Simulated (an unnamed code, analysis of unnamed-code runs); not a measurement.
# KPF6 (R-3): the host for defect calculations, part 2 of 4

Aim: the runs on the perfect crystal KPF6 (R-3) that a defect calculation needs first.

unnamed code; plane-wave PAW DFT, PBEsol; relaxation of the host's cell and atoms; PAW set soft_1 (the session's first sound run).

So far: The starting structure; Host cell relaxation. The relaxed cell has a = 7.300, c = 7.074 Å (conventional setting).

### 3. Dielectric tensors of the host

The response to a uniform electric field gives the electronic dielectric tensor.

This step: plane-wave PAW DFPT, PBEsol; dielectric tensors, Born charges and zone-centre modes of the host; PAW set soft_1 (unnamed code).

File eps/input.yaml:

```yaml
crystal:
  lattice:
    - [3.6499040409, 2.1072730805, 2.3579310855]
    - [-3.6499040409, 2.1072730805, 2.3579310855]
    - [0.0, -4.214546161, 2.3579310855]
  atoms:
    - { symbol: K, position: [0.5, 0.5, 0.5] }
    - { symbol: P, position: [1.0, 0.0, 0.0] }
    - { symbol: F, position: [0.2488641388, 0.9248374727, 0.2273304436] }
    - { symbol: F, position: [0.2273304436, 0.2488641388, 0.9248374727] }
    - { symbol: F, position: [0.0751625273, 0.7726695564, 0.7511358612] }
    - { symbol: F, position: [0.7726695564, 0.7511358612, 0.0751625273] }
    - { symbol: F, position: [0.7511358612, 0.0751625273, 0.7726695564] }
    - { symbol: F, position: [0.9248374727, 0.2273304436, 0.2488641388] }
basis:
  ecutwfc: 420
hamiltonian:
  xc: pbesol
  pseudopotentials: { kind: paw, paw: { folder: soft_1 }, xc_functional: pbe }
kpoints:
  mp_grid: { grid: [5, 5, 5] }
scf:
  occupations: { method: fixed }
  max_iter: 100
phonons:
  method: dfpt
  dielectric: true
  rigid_motions: translations
```

Run with:

```
dft run input.yaml --threads 4 --pin off --max-ram 11304MiB --backend cpu --events-out ev --progress --plain --runs-dir out
```

Numbers of over 12 decimals in the logs are rounded to 6 here.

Output:

```text
[...]
Crystal: 8 atoms, lattice volume = 108.814 Å³
Basis set: ecut = 420 eV, 2107 PW (Γ), exchange–correlation on 72×72×72 points (8 copies of the dense FFT grid, shifted against one another)
Bands: 36, of which v1, the nominal top of the filled ones, is band 28 counted from 1 (27 counted from 0)
Symmetry: 6 space group operations
k-points: 63 of 125 (irreducible under 1 space group operation, time reversal used)
[...]
SCF iter   1: F=—  HF=-7068.287141 eV  |F-HF|=—  |Δ(HF+E_count)|=         —  Δρ=7.07e-2  dr2=7.63e0  ethr=3.10e-3  ⟨swp⟩=5.9  Hψ=10230  notcnv=0  defer=254
[...]
SCF iter  11: F=-7064.714250 eV  HF=-7064.714250 eV  |F-HF|=2.73e-12  |Δ(HF+E_count)|=  2.65e-10  Δρ=6.63e-8  dr2=3.20e-12  ethr=1.00e-12  ⟨swp⟩=17.8  Hψ=17032  notcnv=0
SCF 1 converged in 11 iterations: F = -7064.714250 eV  dr2 = 3.20e-12
[...]
NSCF: frozen V_eff on 9 k-points
DFPT response loops at Γ: preconditioner auto → none (the input reference at scf.mixing.eps_inf says where Resta's filter doesn't serve); β = 0.50; Broyden in place of MSR1
SCF converged after 11 iterations
Free energy (F): -7064.714250 eV
[...]
Internal energy: -7064.714250 eV  (E = F + TS)
E sigma→0 (E₀):  -7064.714250 eV
Fermi energy:    0.489700 eV
[...]
--- Band table (eV; the first three rows and the last of 63) ---
[...]
[... further k-points left out ...]
--- Phonons (Γ-DFPT): 7 representative perturbations + reference, on 63 of 125 k-points (Σ response iterations 26) ---
  k mesh reduced under 1 symmetry operation, with k and −k counted as one. Each operation leaves every solved perturbation unchanged. A smaller set is not considered because the run solves the response to a homogeneous field
  ASR residual: 2.908e-5 → 0.000e0 eV/Å²; symmetrization residual: 3.408e-6 eV/Å²
  ASR residual per site (eV/Å²): 2.24e-5 2.91e-5 2.66e-5 2.28e-5 2.72e-5 2.28e-5 2.66e-5 2.72e-5
  Γ frequencies (cm⁻¹): 0.00 0.00 0.00 14.91 69.34 69.34 71.92 71.92 114.73 296.80 300.14 300.14 446.12 446.12 448.03 517.96 517.96 535.77 540.62 540.62 706.79 793.54 793.54 795.17
  ε∞ (high-frequency dielectric tensor):
        1.885662     0.000000     0.000000
       -0.000000     1.885662    -0.000000
        0.000000     0.000000     1.923670
  ε⁰ (static dielectric tensor: ions relaxed, cell fixed):
        7.499599     0.000000     0.000000
       -0.000000     7.499599     0.000000
        0.000000     0.000000     5.151466
  ε⁰ − ε∞ (ionic part):
        5.613937     0.000000     0.000000
        0.000000     5.613937     0.000000
        0.000000     0.000000     3.227796
  softest optical mode at Γ: 14.91 cm⁻¹; the repairs (sum rule, projections) moved no ω² at Γ by more than (1.28 cm⁻¹)²
  Born effective charges Z* (e; rows j = field, columns β = displacement):
    site 0:
         1.20732   -0.00466    0.00000
         0.00466    1.20732    0.00000
         0.00000   -0.00000    1.29336
    site 1:
         3.72914    0.01052    0.00000
        -0.01052    3.72914   -0.00000
         0.00000    0.00000    3.89971
    site 2:
        -0.97168    0.20690   -0.27234
         0.20885   -0.67380    0.13697
        -0.27593    0.13974   -0.86551
    site 3:
        -0.56825    0.02407    0.01755
         0.02603   -1.07724   -0.30434
         0.01695   -0.30883   -0.86551
    site 4:
        -0.92830   -0.23390    0.25479
        -0.23195   -0.71719    0.16737
         0.25898    0.16909   -0.86551
    site 5:
        -0.56825    0.02407    0.01755
         0.02603   -1.07724   -0.30434
         0.01695   -0.30883   -0.86551
    site 6:
        -0.97168    0.20690   -0.27234
         0.20885   -0.67380    0.13697
        -0.27593    0.13974   -0.86551
    site 7:
        -0.92830   -0.23390    0.25479
        -0.23195   -0.71719    0.16737
         0.25898    0.16909   -0.86551
  Z* charge neutrality: 4.503e-5 e pre-enforcement
  k-mesh period / interband length: 24.1 Å / 0.82 Å = 29.32 at k = (0.0000, 0.0000, 0.0000), direct gap 7.246 eV — 14 or more, which is no proof of convergence
  optical modes at Γ without the LO–TO term, one row a degenerate level:
      ω (cm⁻¹)  modes    IR ((D/Å)²/amu)
         14.91      1             0.0000
         69.34      2             2.4882
         71.92      2             0.0000
        114.73      1             1.7830
        296.80      1             0.0000
        300.14      2             0.0003
        446.12      2             0.0000
[...]
optical modes at Γ + LO–TO along q̂ = [1.0000, 0.0000, 0.0000]:
      ω (cm⁻¹)  modes    IR ((D/Å)²/amu)
[...]
optical modes at Γ + LO–TO along q̂ = [0.0000, 1.0000, 0.0000]:
      ω (cm⁻¹)  modes    IR ((D/Å)²/amu)
[...]
optical modes at Γ + LO–TO along q̂ = [0.0000, 0.0000, 1.0000]:
      ω (cm⁻¹)  modes    IR ((D/Å)²/amu)
[...]
71.92      2             0.0000
        164.28      1             1.0256
        296.80      1             0.0000
        300.14      2             0.0003
        446.12      2             0.0000
        448.03      1             0.0000
        517.96      2             2.4933
        540.62      2             0.0000
        545.76      1             0.7487
        706.79      1             0.0000
        793.54      2            28.9492
        892.11      1            16.6954
```

Run time: 90 s. Hardware: 4 threads of Arm Neoverse V1, shared host; peak memory 1.2 GiB; 5.4 min of CPU time.

In the SCF lines HF is the Harris–Foulkes energy and dr2 the Hartree energy of the density residual, in eV; the loop may stop once dr2 is under the threshold and the program's other checks hold. Hψ counts applications of the Hamiltonian.

Electronic dielectric tensor:

```
1.89 0.00 0.00
0.00 1.89 0.00
0.00 0.00 1.92
```

Static dielectric tensor:

```
7.50 0.00 0.00
0.00 7.50 0.00
0.00 0.00 5.15
```

The principal values of the electronic dielectric tensor are 1.89, 1.89 and 1.92. The principal values of the static dielectric tensor are 5.15, 7.50 and 7.50.

### 4. Primitive cell on a dense mesh

A dense mesh gives the host's converged energy, against which the supercell's sampling is tested.

This step: plane-wave PAW DFT, PBEsol; single point of the host's primitive cell on a dense mesh; PAW set soft_1 (unnamed code).

dense/input.yaml, as its differences from eps/input.yaml of step 3:

```diff
@@ -16,2 +16,3 @@
   ecutwfc: 420
+  xc_grid: 2
 hamiltonian:
@@ -20,9 +21,5 @@
 kpoints:
-  mp_grid: { grid: [5, 5, 5] }
+  mp_grid: { grid: [6, 6, 6] }
 scf:
-  occupations: { method: fixed }
-  max_iter: 100
-phonons:
-  method: dfpt
-  dielectric: true
-  rigid_motions: translations
+  occupations: { method: fermi_dirac, width: 0.01 }
+  max_iter: 80
```

Output:

```text
[...]
Crystal: 8 atoms, lattice volume = 108.814 Å³
Basis set: ecut = 420 eV, 2107 PW (Γ), exchange–correlation on 72×72×72 points (8 copies of the dense FFT grid, shifted against one another)
Bands: 36, of which v1, the nominal top of the filled ones, is band 28 counted from 1 (27 counted from 0)
Symmetry: 6 space group operations
[...]
k-points: 40 of 216
[...]
SCF iter   1: F=—  HF=-7068.283834 eV  |F-HF|=—  |Δ(HF+E_count)|=         —  Δρ=7.08e-2  dr2=7.66e0  ethr=3.10e-3  ⟨swp⟩=11.3  Hψ=8267  notcnv=0
[...]
SCF iter   9: F=-7064.714453 eV  HF=-7064.714453 eV  |F-HF|=7.97e-9  |Δ(HF+E_count)|=   2.46e-7  Δρ=2.28e-6  dr2=8.32e-9  ethr=1.94e-10  ⟨swp⟩=3.0  Hψ=3160  notcnv=0
SCF 1 converged in 9 iterations: F = -7064.714453 eV  dr2 = 8.32e-9
[...]
SCF converged after 9 iterations
Free energy (F): -7064.714453 eV
[...]
Internal energy: -7064.714453 eV  (E = F + TS)
E sigma→0 (E₀):  -7064.714453 eV
Fermi energy:    4.113672 eV
[...]
```

Run time: 2.5 s. Hardware: 4 threads; peak memory 0.44 GiB; 9.4 s of CPU time.

### 5. Self-consistent run

This step: plane-wave PAW DFT, PBEsol; single point of the defect-free supercell, a test of its k-points; PAW set soft_1 (unnamed code).

System of this step: KPF6 (R-3). The cell holds 64 atoms: 8 K, 8 P and 48 F. Its edges and angles: a = 9.659 Å, b = 9.659 Å, c = 9.659 Å, α = 98.2°, β = 98.2°, γ = 98.2°.

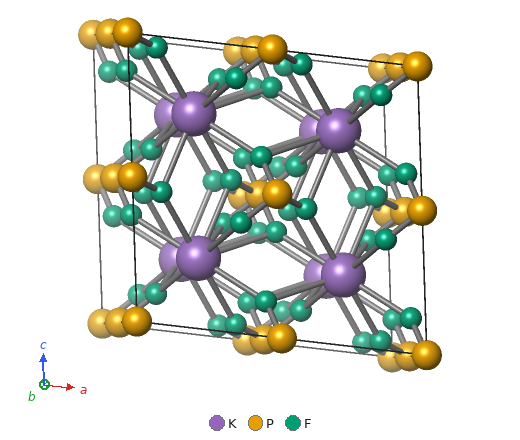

The cell of this step (potassium purple, phosphorus orange, fluorine teal). Bonds to atoms that aren't drawn are left out. Some periodic images of atoms are drawn too.

File pristine.sampling/input.yaml:

```yaml
crystal:
  lattice:
    - [7.2998080818, 4.214546161, 4.715862171]
    - [-7.2998080818, 4.214546161, 4.715862171]
    - [0.0, -8.4290923221, 4.715862171]
  atoms:
    - { symbol: K, position: [0.25, 0.25, 0.25] }
    - { symbol: P, position: [0.0, 0.0, 0.0] }
    - { symbol: F, position: [0.1244320694, 0.4624187364, 0.1136652218] }
    - { symbol: F, position: [0.1136652218, 0.1244320694, 0.4624187364] }
    - { symbol: F, position: [0.0375812636, 0.3863347782, 0.3755679306] }
    - { symbol: F, position: [0.3863347782, 0.3755679306, 0.0375812636] }
    - { symbol: F, position: [0.3755679306, 0.0375812636, 0.3863347782] }
    - { symbol: F, position: [0.4624187364, 0.1136652218, 0.1244320694] }
    - { symbol: K, position: [0.25, 0.25, 0.75] }
    - { symbol: P, position: [0.0, 0.0, 0.5] }
    - { symbol: F, position: [0.1244320694, 0.4624187364, 0.6136652218] }
    - { symbol: F, position: [0.1136652218, 0.1244320694, 0.9624187364] }
    - { symbol: F, position: [0.0375812636, 0.3863347782, 0.8755679306] }
    - { symbol: F, position: [0.3863347782, 0.3755679306, 0.5375812636] }
    - { symbol: F, position: [0.3755679306, 0.0375812636, 0.8863347782] }
    - { symbol: F, position: [0.4624187364, 0.1136652218, 0.6244320694] }
    - { symbol: K, position: [0.25, 0.75, 0.25] }
    - { symbol: P, position: [0.0, 0.5, 0.0] }
    - { symbol: F, position: [0.1244320694, 0.9624187364, 0.1136652218] }
    - { symbol: F, position: [0.1136652218, 0.6244320694, 0.4624187364] }
    - { symbol: F, position: [0.0375812636, 0.8863347782, 0.3755679306] }
    - { symbol: F, position: [0.3863347782, 0.8755679306, 0.0375812636] }
    - { symbol: F, position: [0.3755679306, 0.5375812636, 0.3863347782] }
    - { symbol: F, position: [0.4624187364, 0.6136652218, 0.1244320694] }
    - { symbol: K, position: [0.25, 0.75, 0.75] }
    - { symbol: P, position: [0.0, 0.5, 0.5] }
    - { symbol: F, position: [0.1244320694, 0.9624187364, 0.6136652218] }
    - { symbol: F, position: [0.1136652218, 0.6244320694, 0.9624187364] }
    - { symbol: F, position: [0.0375812636, 0.8863347782, 0.8755679306] }
    - { symbol: F, position: [0.3863347782, 0.8755679306, 0.5375812636] }
    - { symbol: F, position: [0.3755679306, 0.5375812636, 0.8863347782] }
    - { symbol: F, position: [0.4624187364, 0.6136652218, 0.6244320694] }
    - { symbol: K, position: [0.75, 0.25, 0.25] }
    - { symbol: P, position: [0.5, 0.0, 0.0] }
    - { symbol: F, position: [0.6244320694, 0.4624187364, 0.1136652218] }
    - { symbol: F, position: [0.6136652218, 0.1244320694, 0.4624187364] }
    - { symbol: F, position: [0.5375812636, 0.3863347782, 0.3755679306] }
    - { symbol: F, position: [0.8863347782, 0.3755679306, 0.0375812636] }
    - { symbol: F, position: [0.8755679306, 0.0375812636, 0.3863347782] }
    - { symbol: F, position: [0.9624187364, 0.1136652218, 0.1244320694] }
    - { symbol: K, position: [0.75, 0.25, 0.75] }
    - { symbol: P, position: [0.5, 0.0, 0.5] }
    - { symbol: F, position: [0.6244320694, 0.4624187364, 0.6136652218] }
    - { symbol: F, position: [0.6136652218, 0.1244320694, 0.9624187364] }
    - { symbol: F, position: [0.5375812636, 0.3863347782, 0.8755679306] }
    - { symbol: F, position: [0.8863347782, 0.3755679306, 0.5375812636] }
    - { symbol: F, position: [0.8755679306, 0.0375812636, 0.8863347782] }
    - { symbol: F, position: [0.9624187364, 0.1136652218, 0.6244320694] }
    - { symbol: K, position: [0.75, 0.75, 0.25] }
    - { symbol: P, position: [0.5, 0.5, 0.0] }
    - { symbol: F, position: [0.6244320694, 0.9624187364, 0.1136652218] }
    - { symbol: F, position: [0.6136652218, 0.6244320694, 0.4624187364] }
    - { symbol: F, position: [0.5375812636, 0.8863347782, 0.3755679306] }
    - { symbol: F, position: [0.8863347782, 0.8755679306, 0.0375812636] }
    - { symbol: F, position: [0.8755679306, 0.5375812636, 0.3863347782] }
    - { symbol: F, position: [0.9624187364, 0.6136652218, 0.1244320694] }
    - { symbol: K, position: [0.75, 0.75, 0.75] }
    - { symbol: P, position: [0.5, 0.5, 0.5] }
    - { symbol: F, position: [0.6244320694, 0.9624187364, 0.6136652218] }
    - { symbol: F, position: [0.6136652218, 0.6244320694, 0.9624187364] }
    - { symbol: F, position: [0.5375812636, 0.8863347782, 0.8755679306] }
    - { symbol: F, position: [0.8863347782, 0.8755679306, 0.5375812636] }
    - { symbol: F, position: [0.8755679306, 0.5375812636, 0.8863347782] }
    - { symbol: F, position: [0.9624187364, 0.6136652218, 0.6244320694] }
basis:
  ecutwfc: 420
  xc_grid: 2
hamiltonian:
  xc: pbesol
  pseudopotentials: { kind: paw, paw: { folder: soft_1 }, xc_functional: pbe }
kpoints:
  mp_grid: { grid: [1, 1, 1] }
scf:
  occupations: { method: fermi_dirac, width: 0.01 }
  max_iter: 80
```

Output:

```text
[...]
Crystal: 64 atoms, lattice volume = 870.512 Å³
Basis set: ecut = 420 eV, 16965 PW (Γ), exchange–correlation on 144×144×144 points (8 copies of the dense FFT grid, shifted against one another)
Bands: 288, of which v1, the nominal top of the filled ones, is band 224 counted from 1 (223 counted from 0)
Symmetry: 48 space group operations
[...]
k-points: 1
[...]
SCF iter   1: F=—  HF=-56546.224159 eV  |F-HF|=—  |Δ(HF+E_count)|=         —  Δρ=7.07e-2  dr2=6.10e1  ethr=3.10e-3  ⟨swp⟩=8.0  Hψ=1552  notcnv=0  defer=16
[...]
SCF iter   9: F=-56517.668768 eV  HF=-56517.668768 eV  |F-HF|=7.23e-8  |Δ(HF+E_count)|=   8.66e-7  Δρ=2.32e-6  dr2=5.34e-8  ethr=1.72e-10  ⟨swp⟩=2.0  Hψ=632  notcnv=0
SCF 1 converged in 9 iterations: F = -56517.668768 eV  dr2 = 5.34e-8
[...]
SCF converged after 9 iterations
Free energy (F): -56517.668768 eV
[...]
Internal energy: -56517.668768 eV  (E = F + TS)
E sigma→0 (E₀):  -56517.668768 eV
Fermi energy:    4.114409 eV
[...]
```

Run time: 7 s. Hardware: 4 threads; peak memory 1 GiB; 26 s of CPU time.

This step gave:

```yaml
energy_over_dense_mesh: 7.32e-4 eV/atom
```

(Part 2 of 4 ends here.)

[Logs are printed without paths, hosts, clocks, repeated set-up lines and the standing remarks that a program may print on its own settings, such as how far it seeks lower states.]

[Hosts, paths, dates, database ids (printed as entryN), source tags and the programs' standing remarks are cut or masked in the printed files.]

[Runs of the host that timed out are not shown.]

[For some hosts the program warned that the k-mesh of the response run may be too coarse for force constants and the static dielectric constant; such warnings are not always shown.]
